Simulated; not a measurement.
# NO (quartet): trial inputs and their diagnosis at distance N1–O2 = 2.262 Å

3 inputs are run for NO (quartet) as typed; the log has to tell whether the result can be used and what must change.

Method: the settings change from run to run; program: unnamed code, Gaussian basis.

17 further runs of the same task are left out: 12 that didn't finish, 5 set aside as unsound or not needed.

## 1. The geometry

The geometry derives from a PBE0/def2-TZVP stationary point (not a proven minimum). One bond is set to the value named and the two fragments are kept rigid.

2 atoms, charge 0, spin multiplicity 4.

Atoms are counted from 1 here; the program's logs count them from 0.

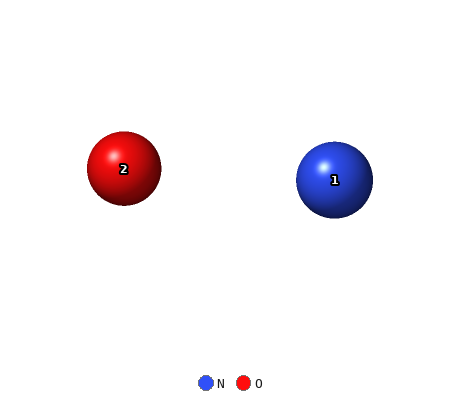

The geometry (nitrogen blue, oxygen red); atoms are numbered from 1 in the order of the file.

## 2. Attempt 1

Contents of in.yaml:

```yaml
crystal:
  periodic: [false, false, false]
  atoms:
    - {symbol: N, position_ang: [0.000000, 0.000000, 0.000000]}
    - {symbol: O, position_ang: [0.000000, 0.000000, 2.262000]}
basis:
  gaussian: {orbitals: 6-31G}
magnetization: {spin_polarized: true, initial_magnetization: 4}
correlation: {method: bccd_t, electrons: outside_noble_gas}
output: {forces: true}
```

On the command line:

```console
$ dft run in.yaml --threads 1 --pin off --events-out ev --progress --plain --max-ram 2393MiB
```

Standard output:

```text
Error: a molecule whose nuclei and cores have a total charge of 15 cannot have a net charge of 0 together with 4 unpaired electrons
```

It took 0.03 s on 1 thread of Arm Neoverse V2, shared host.

What is wrong: The run was refused. The number of unpaired electrons doesn't fit the electron count. Fix: make charge and initial_magnetization agree.

## 3. Attempt 2

Contents of in.yaml:

```yaml
crystal:
  periodic: [false, false, false]
  atoms:
    - {symbol: N, position_ang: [0.000000, 0.000000, 0.000000]}
    - {symbol: O, position_ang: [0.000000, 0.000000, 2.262000]}
basis:
  gaussian: {orbitals: cc-pVDZ}
magnetization: {spin_polarized: true, initial_magnetization: 7}
hamiltonian: {xc: {name: PBE}}
correlation: {method: ccsdt_q, electrons: valence, diis_vectors: 4}
```

Same command.

Standard output:

```text
Functional definition: PBE
  name "PBE"
  cite "Perdew, Burke & Ernzerhof, Phys. Rev. Lett. 77, 3865 (1996) doi:10.1103/PhysRevLett.77.3865"
  parent pbe
  parameter kappa = 0.804
  parameter beta = 0.06672455060314922
  exchange = pbe_x(kappa = kappa, mu = beta*pi^2/3)
  correlation = pbe_c(beta = beta)
439 factors; integrals over basis functions are off by at most 1.7e-7 eV
mean field evaluation 1: about -3493.6828 eV, gradient 2.3e1 eV
mean field evaluation 2: about -3493.6301 eV, gradient 2.3e1 eV
mean field evaluation 4: about -3497.3907 eV, gradient 1.1e1 eV
mean field evaluation 8: about -3498.4095 eV, gradient 9.5e-2 eV
mean field evaluation 16: about -3498.3876 eV, gradient 5.3e-5 eV
mean field evaluation 32: about -3497.2344 eV, gradient 7.7e-1 eV
mean field evaluation 64: about -3497.2010 eV, gradient 1.8e-3 eV
mean field evaluation 96: about -3497.1200 eV, gradient 5.7e0 eV
mean field -3498.38755361 eV, -128.5633713029 hartree, gradient 7.2e-6 eV, S^2 15.753212; 8 other end points of the search recorded, 0 dependent functions left out
2 core orbitals not correlated: weight in the atoms' cores, before any rotation towards them, 1.000 or more for the frozen orbitals, at most 0.000 for the correlated occupied ones
reference -3488.06454023 eV, -128.1840075584 hartree; 9, 2 occupied and 17, 24 virtual orbitals, 439 factors
second order -4.54159344 eV of doubles, -0.30967429 eV of singles
cycle   1  -5.34604515 eV  change   -7.2e-1 eV  update   6.4e-2
cycle   2  -5.65534219 eV  change   -3.1e-1 eV  update   3.4e-2
cycle   3  -5.83048583 eV  change   -1.8e-1 eV  update   2.0e-2
cycle   4  -5.82825085 eV  change    2.2e-3 eV  update   8.2e-3
cycle   5  -5.82937734 eV  change   -1.1e-3 eV  update   2.7e-3
cycle   6  -5.82556805 eV  change    3.8e-3 eV  update   1.1e-3
cycle   7  -5.82657117 eV  change   -1.0e-3 eV  update   5.3e-4
cycle   8  -5.82671863 eV  change   -1.5e-4 eV  update   2.5e-4
cycle   9  -5.82700320 eV  change   -2.8e-4 eV  update   1.2e-4
cycle  10  -5.82692376 eV  change    7.9e-5 eV  update   7.2e-5
cycle  11  -5.82685307 eV  change    7.1e-5 eV  update   4.9e-5
cycle  12  -5.82681030 eV  change    4.3e-5 eV  update   2.7e-5
cycle  13  -5.82682607 eV  change   -1.6e-5 eV  update   1.5e-5
cycle  14  -5.82683743 eV  change   -1.1e-5 eV  update   9.0e-6
cycle  15  -5.82684034 eV  change   -2.9e-6 eV  update   5.3e-6
cycle  16  -5.82684148 eV  change   -1.1e-6 eV  update   3.1e-6
cycle  17  -5.82683831 eV  change    3.2e-6 eV  update   1.9e-6
cycle  18  -5.82683745 eV  change    8.6e-7 eV  update   1.3e-6
cycle  19  -5.82683653 eV  change    9.2e-7 eV  update   8.9e-7
perturbative correction -0.00479309 eV, -0.0001761429 hartree
WARN: these amplitudes may be one of several solutions (largest doubles amplitude 0.12, level shift 2.09 eV)
Total energy: -3493.89616985 eV, -128.3983159941 hartree
```

Run time: 6 s. Hardware: 1 thread of Arm Neoverse V2, shared host.

What is wrong: The run converged, which proves nothing about the input. Far too many unpaired electrons are asked for. Its energy belongs to the state of multiplicity 8, not to the quartet that was meant. Fix: set initial_magnetization to that of the wanted state.

## 4. Attempt 3

Contents of in.yaml:

```yaml
crystal:
  periodic: [false, false, false]
  atoms:
    - {symbol: N, position_ang: [0.000000, 0.000000, 0.000000]}
    - {symbol: O, position_ang: [0.000000, 0.000000, 2.262000]}
basis:
  gaussian: {orbitals: aug-cc-pVDZ}
magnetization: {spin_polarized: false, initial_magnetization: 3}
correlation: {method: sc_nevpt2, electrons: outside_noble_gas, active_space: {window: {electrons: 3, orbitals: 1}}}
```

The command is unchanged.

Standard output:

```text
Functional definition: HF
  name "HF"
  cite "Fock, Z. Phys. 61, 126 (1930) doi:10.1007/BF01340294"
  parent pbe
  exchange = exact_x
  correlation = 0
449 factors; integrals over basis functions are off by at most 6.4e-4 eV
mean field evaluation 1: about -3507.0506 eV, gradient 2.7e1 eV
mean field evaluation 2: about -3507.0506 eV, gradient 2.7e1 eV
mean field evaluation 4: about -3507.9690 eV, gradient 2.6e1 eV
mean field evaluation 8: about -3510.5729 eV, gradient 5.0e0 eV
mean field evaluation 16: about -3510.6555 eV, gradient 1.8e-6 eV
mean field evaluation 32: about -3511.4279 eV, gradient 4.1e-5 eV
mean field evaluation 64: about -3511.2461 eV, gradient 1.2e-6 eV
mean field evaluation 96: about -3511.4279 eV, gradient 2.7e-6 eV
mean field evaluation 128: about -3511.3520 eV, gradient 3.7e-1 eV
mean field evaluation 160: about -3511.5556 eV, gradient 1.5e-1 eV
mean field evaluation 192: about -3511.5866 eV, gradient 3.3e0 eV
mean field evaluation 224: about -3511.1513 eV, gradient 2.6e-4 eV
mean field evaluation 256: about -3510.8074 eV, gradient 7.1e0 eV
mean field evaluation 288: about -3463.5869 eV, gradient 1.0e2 eV
mean field evaluation 320: about -3511.0476 eV, gradient 7.4e-3 eV
mean field -3511.90228155 eV, -129.0600283942 hartree, gradient 2.3e-6 eV, S^2 3.750000; 23 other end points of the search recorded, 0 dependent functions left out
reference -3511.90228155 eV, -129.0600283942 hartree; 9, 6 occupied and 37, 40 virtual orbitals, 449 factors
Error: 3 electrons in 1 orbitals form no window around the highest filled level of the reference
```

Run time: 2 s. Hardware: 1 thread of Arm Neoverse V2, shared host.

**Diagnosis.** The run stopped with an error. The active window can't be built from these electrons and orbitals. Fix: choose counts that fit the spin, the electrons and the basis.

## 5. How the runs ended

```tsv
attempt	level	ended	cause	time
1	BCCD(T) on UHF/6-31G	refused	the number of unpaired electrons doesn't fit the electron count	0.03 s
2	CCSDT(Q)/cc-pVDZ	converged	far too many unpaired electrons are asked for	6 s
3	NEVPT2(3,1)/aug-cc-pVDZ	stopped by an error	the active window can't be built from these electrons and orbitals	2 s
```

1 refused, 1 converged, 1 stopped by an error. The input that converges on a wrong geometry or spin is the dangerous one: no error points at it, so geometry and ⟨S²⟩ have to be checked.
